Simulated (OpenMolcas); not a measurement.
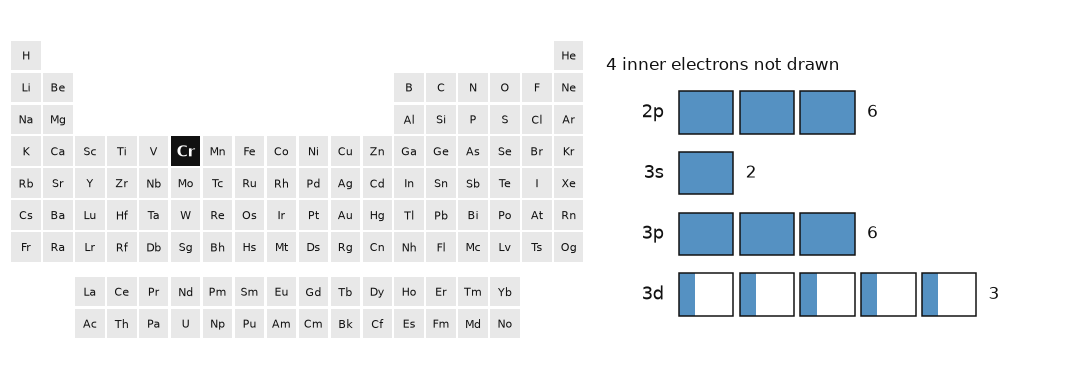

Left, the place of chromium in the periodic table; right, the outer shells of the leading configuration of the lowest level: a box for each of the 2l + 1 orbitals, shaded by the share of the shell that is filled, with the electron count at the right.

## Cr³⁺: multiconfigurational calculation (part 1 of 2)

System: Cr³⁺, among 6 point charges of −2.2 e at 2.19 Å, octahedron (Oh), whose field is part of the energies.
Method: state-averaged CASSCF, active space 3 electrons in the shell 3d, basis ANO-RCC-VDZP, DKH2 scalar Hamiltonian, spin-orbit coupling by RASSI with atomic mean-field integrals (OpenMolcas).

**Output (extracts)**
```
--- SEWARD ---
Basis set label: CR.ANO-RCC...5S4P2D1F.

      Electronic valence basis set:
      ------------------
      Associated Effective Charge  24.000000 au
      Associated Actual Charge     24.000000 au
      Nuclear Model: Point charge

      Shell  nPrim  nBasis  Cartesian Spherical Contaminant
         s      21       5        X
         p      15       4        X
         d      10       2                 X
         f       6       1                 X
                  Relativistic Douglas-Kroll-Hess integrals:
                    - DKH order of Hamiltonian: 2
                    - DKH order of Properties : 0
                  Atomic mean-field integrals
--- RASSCF ---
Wave function specifications:
      -----------------------------

      Number of closed shell electrons          18
      Number of electrons in active shells       3
      Max number of holes in RAS1 space          0
      Max nr of electrons in RAS3 space          0
      Number of inactive orbitals                9
      Number of active orbitals                  5
      Number of secondary orbitals              20
      Spin quantum number                      1.5
      State symmetry                             1
Orbital specifications:
      -----------------------

      Symmetry species                           1   2
                                                ag  au
      Frozen orbitals                            0   0
      Inactive orbitals                          3   6
      Active orbitals                            5   0
      RAS1 orbitals                              0   0
      RAS2 orbitals                              5   0
      RAS3 orbitals                              0   0
      Secondary orbitals                         7  13
      Deleted orbitals                           0   0
      Number of basis functions                 15  19
      Number of CSFs                            10
      Number of root(s) required                10
      Iter CI   SX   CI       RASSCF       Energy    max ROT     max BLB   max BLB  Level Ln srch  Step   QN
          iter iter root      energy       change     param      element    value   shift minimum  type update
 Nr of preliminary CI iterations:   1
      Total energies have been shifted. Add                -1000.00 au
        1   1    6    0   -57.05960501    0.00E+00  -2.28E-01*   5  11 2 -3.80E-01*  0.07   0.00    SX    NO
        2   1    6    0   -57.28432151   -2.25E-01* -4.90E-02    6  12 2  2.12E-01*  0.37   0.00    SX    NO
        3   1    5    0   -57.30445929   -2.01E-02*  2.24E-02    5  11 2 -4.16E-02*  0.26   0.00    SX    NO
        4   1    5    0   -57.30631874   -1.86E-03* -7.01E-03    6  12 2  2.15E-02*  0.30   0.00    SX    NO
        5   1    5    0   -57.30657952   -2.61E-04* -2.10E-03    6  12 2 -6.71E-03*  0.28   0.74    QN   YES
        6   1    4    0   -57.30661877   -3.93E-05*  7.33E-05    3  10 1  1.40E-04*  0.29   1.01    QN   YES
        7   1    3    0   -57.30661881   -3.83E-08*  1.70E-05    3  10 1  4.20E-05   0.29   1.26    QN   YES
        8   1    3    0   -57.30661881   -1.90E-09   3.61E-07    6   9 2 -9.64E-07   0.29   1.01    QN   YES
      Convergence after  8 iterations
        9   1    3    0   -57.30661881   -1.14E-12   3.61E-07    6   9 2 -1.33E-07   0.29   1.01    QN   YES
      Natural orbitals and occupation numbers for root  1
      sym 1:   1.000000   1.000000   0.000000   1.000000  -0.000000
      Natural orbitals and occupation numbers for root  2
      sym 1:   1.000000   0.243895   0.243895   0.756105   0.756105
      Natural orbitals and occupation numbers for root  3
      sym 1:   1.000000   0.620245   0.620245   0.379755   0.379755
::    RASSCF root number  1 Total energy:  -1057.34996581
::    RASSCF root number  2 Total energy:  -1057.33377932
::    RASSCF root number  3 Total energy:  -1057.33377932
::    RASSCF root number  4 Total energy:  -1057.33377932
::    RASSCF root number  5 Total energy:  -1057.32108001
::    RASSCF root number  6 Total energy:  -1057.32108001
::    RASSCF root number  7 Total energy:  -1057.32108001
::    RASSCF root number  8 Total energy:  -1057.25054812
::    RASSCF root number  9 Total energy:  -1057.25054812
::    RASSCF root number 10 Total energy:  -1057.25054812
--- RASSCF ---
Wave function specifications:
      -----------------------------

      Number of closed shell electrons          18
      Number of electrons in active shells       3
      Max number of holes in RAS1 space          0
      Max nr of electrons in RAS3 space          0
      Number of inactive orbitals                9
      Number of active orbitals                  5
      Number of secondary orbitals              20
      Spin quantum number                      0.5
      State symmetry                             1
Orbital specifications:
      -----------------------

      Symmetry species                           1   2
                                                ag  au
      Frozen orbitals                            0   0
      Inactive orbitals                          3   6
      Active orbitals                            5   0
      RAS1 orbitals                              0   0
      RAS2 orbitals                              5   0
      RAS3 orbitals                              0   0
      Secondary orbitals                         7  13
      Deleted orbitals                           0   0
      Number of basis functions                 15  19
      Number of CSFs                            40
      Number of root(s) required                40
      Iter CI   SX   CI       RASSCF       Energy    max ROT     max BLB   max BLB  Level Ln srch  Step   QN
          iter iter root      energy       change     param      element    value   shift minimum  type update
 Nr of preliminary CI iterations:   1
      Total energies have been shifted. Add                -1000.00 au
        1   1    3    0   -57.19112576    0.00E+00   1.62E-02    4  11 1 -1.29E-02*  0.28   0.00    SX    NO
        2   1    5    0   -57.19214049   -1.01E-03*  1.89E-03    5  10 2 -1.42E-02*  0.26   0.00    SX    NO
        3   1    5    0   -57.19222616   -8.57E-05*  1.71E-03    5  10 2  2.46E-03*  0.27   0.00    SX    NO
        4   1    4    0   -57.19223600   -9.83E-06* -4.33E-04    5  10 2 -1.58E-03*  0.27   0.00    SX    NO
        5   1    4    0   -57.19223730   -1.30E-06* -1.57E-04    5  10 2  4.72E-04*  0.27   0.73    QN   YES
        6   1    3    0   -57.19223752   -2.17E-07* -9.72E-06    3  10 1 -2.06E-05   0.27   1.01    QN   YES
        7   1    3    0   -57.19223752   -7.63E-10  -1.97E-06    3  10 1 -5.45E-06   0.27   1.24    QN   YES
      Convergence after  7 iterations
        8   1    3    0   -57.19223752   -3.21E-11  -1.97E-06    5   7 2  5.89E-08   0.27   1.24    QN   YES
      Natural orbitals and occupation numbers for root  1
      sym 1:   0.103707   0.865708   0.970990   0.932271   0.127324
      Natural orbitals and occupation numbers for root  2
      sym 1:   0.127324   0.980271   0.874989   0.913709   0.103707
      Natural orbitals and occupation numbers for root  3
      sym 1:   0.822494   0.900914   0.217616   0.890756   0.168219
::    RASSCF root number  1 Total energy:  -1057.26155618
::    RASSCF root number  2 Total energy:  -1057.26155618
::    RASSCF root number  3 Total energy:  -1057.25894095
::    RASSCF root number  4 Total energy:  -1057.25894095
::    RASSCF root number  5 Total energy:  -1057.25894095
::    RASSCF root number  6 Total energy:  -1057.25459097
::    RASSCF root number  7 Total energy:  -1057.24846240
::    RASSCF root number  8 Total energy:  -1057.24846240
::    RASSCF root number  9 Total energy:  -1057.24846240
::    RASSCF root number 10 Total energy:  -1057.23278754
::    RASSCF root number 11 Total energy:  -1057.23278754
::    RASSCF root number 12 Total energy:  -1057.23278754
::    RASSCF root number 13 Total energy:  -1057.23211599
::    RASSCF root number 14 Total energy:  -1057.23211599
::    RASSCF root number 15 Total energy:  -1057.23211599
::    RASSCF root number 16 Total energy:  -1057.22472985
::    RASSCF root number 17 Total energy:  -1057.22472985
::    RASSCF root number 18 Total energy:  -1057.21863746
::    RASSCF root number 19 Total energy:  -1057.21863746
::    RASSCF root number 20 Total energy:  -1057.21863746
::    RASSCF root number 21 Total energy:  -1057.21550594
::    RASSCF root number 22 Total energy:  -1057.21550594
::    RASSCF root number 23 Total energy:  -1057.21550594
::    RASSCF root number 24 Total energy:  -1057.20832636
::    RASSCF root number 25 Total energy:  -1057.20832636
::    RASSCF root number 26 Total energy:  -1057.20832636
::    RASSCF root number 27 Total energy:  -1057.19872995
::    RASSCF root number 28 Total energy:  -1057.19872995
::    RASSCF root number 29 Total energy:  -1057.15025361
::    RASSCF root number 30 Total energy:  -1057.14788810
```

(Continued in part 2.) Outcome of the run: converged.

Run time: the OpenMolcas run behind this took 6.4 s of wall time on one thread (processor not recorded).
